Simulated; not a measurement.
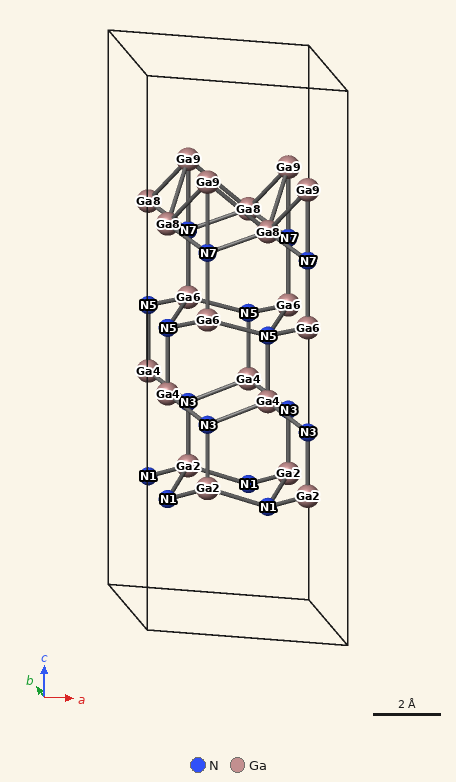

Figure 1. The starting structure (ball-and-stick view of the 2 × 2 repeat of the cell, with the vacuum cut short, seen slightly off an axis; atoms are numbered from 1 in the order of the input). An atom can appear more than once, as a periodic image.

## Run report: Ga5N4, geometry relaxation (part 1 of 4)

- system: Ga5N4 (slab, 9 atoms in the cell)
- method: DFT PBE+D3(BJ), scalar-relativistic, plane waves, PAW, spin-polarised

The structure derives from an entry of the Crystallography Open Database. The input holds or restrains some coordinates. Forces given for the steps count only the free coordinates. Figures and captions count atoms from 1; the log counts them from 0 in places.

## The input
```yaml
crystal:
  lattice:
    - [3.1965630221, 0.0, 0.0]
    - [-1.5982815111, 2.7683047819, 0.0]
    - [0.0, 0.0, 27.4554792518]
  atoms:
    - { symbol: "N", position: [0.3333333333, 0.6666666667, 0.309592119] }
    - { symbol: Ga, position: [0.6666666667, 0.3333333333, 0.332998111] }
    - { symbol: "N", position: [0.6666666667, 0.3333333333, 0.4044469742] }
    - { symbol: Ga, position: [0.3333333333, 0.6666666667, 0.4278529661] }
    - { symbol: "N", position: [0.3333333333, 0.6666666667, 0.5017623949] }
    - { symbol: Ga, position: [0.6666666667, 0.3333333333, 0.5221591582] }
    - { symbol: "N", position: [0.6666666667, 0.3333333333, 0.5973456856] }
    - { symbol: Ga, position: [0.3333333333, 0.6666666667, 0.6185377137] }
    - { symbol: Ga, position: [0.6666666667, 0.3333333333, 0.6768138773], spin: 1.0 }
basis:
  ecutwfc: 420
kpoints:
  mp_grid: { grid: [9, 9, 1] }
hamiltonian:
  xc: pbe
  dispersion: d3bj
scf:
  occupations: { method: gaussian, width: 0.05 }
output:
  forces: true
  eigenvalues: true
  populations: true
  write_density: true
  write_potential: true
  elf: true
  volumetric_format: npy
magnetization:
  spin_polarized: true
relax:
  adjacent_minimum: "off"
  f_tol: 0.03
  max_steps: 70
  constraints: [{ sites: [0, 1, 2, 3] }]
efield:
  axis: 3
  dipole_correction: true
```

Launch command:
```bash
dft run input.yaml --threads 2 --pin off --max-ram 5120MiB --backend cpu --events-out ev --progress --plain --runs-dir out
```

## Output
```
Engine: dft, x86_64-unknown-linux-gnu
Pseudopotentials: kind: paw
Pseudopotential: N, paw, valence charge 5, recommended cutoff 420 eV (normal), N.paw
Pseudopotential: Ga, paw, valence charge 13, recommended cutoff 420 eV (normal), Ga.paw
Functional definition: PBE
  parameter kappa = 0.804
  parameter beta = 0.06672455060314922
  exchange = pbe_x(kappa = kappa, mu = beta*pi^2/3)
  correlation = pbe_c(beta = beta)
Crystal: 9 atoms, lattice volume = 242.955 Å³
Basis set: ecut = 420 eV, 4807 PW (Γ), exchange–correlation on 48×48×384 points (8 copies of the dense FFT grid, shifted against one another)
Bands: 52, of which v1, the nominal top of the filled ones, is band 43 counted from 1 (42 counted from 0)
Symmetry: 6 space group operations
k-points: 12 of 81 (time reversal used)
Non-local potential: N, projectors of the file, l = 0: 2, l = 1: 2, l = 2: 1
Non-local potential: Ga, projectors of the file, l = 0: 2, l = 1: 2, l = 2: 3, l = 3: 1
PAW form: soft (Blöchl's): semilocal exchange-correlation on the pseudo side does not see the compensation charge
PAW one-centre angular grid: N, 110 points (default); XC on 64 Gauss nodes
PAW one-centre angular grid: Ga, 590 points (default); XC on 64 Gauss nodes
Initial density: superposition of atomic densities (neutral atoms: chi_scale 0, normalization atom)
Starting moments: Σ|m| = 1 μB on 1 of 9 sites
Initial wavefunctions: pseudopotential atomic-orbital guess
Functional: x = pbe(κ = 0.804, μ = 0.2195149727645171), c = pbe(β = 0.06672455060314922)
```

A run of the PBE+D3(BJ) relaxation behind this (9 atoms in its input) took 78 s of wall time on 2 threads of AMD EPYC 9R45 (Zen 5), with a peak memory of 0.74 GiB. The host was shared, and the program was a development build.
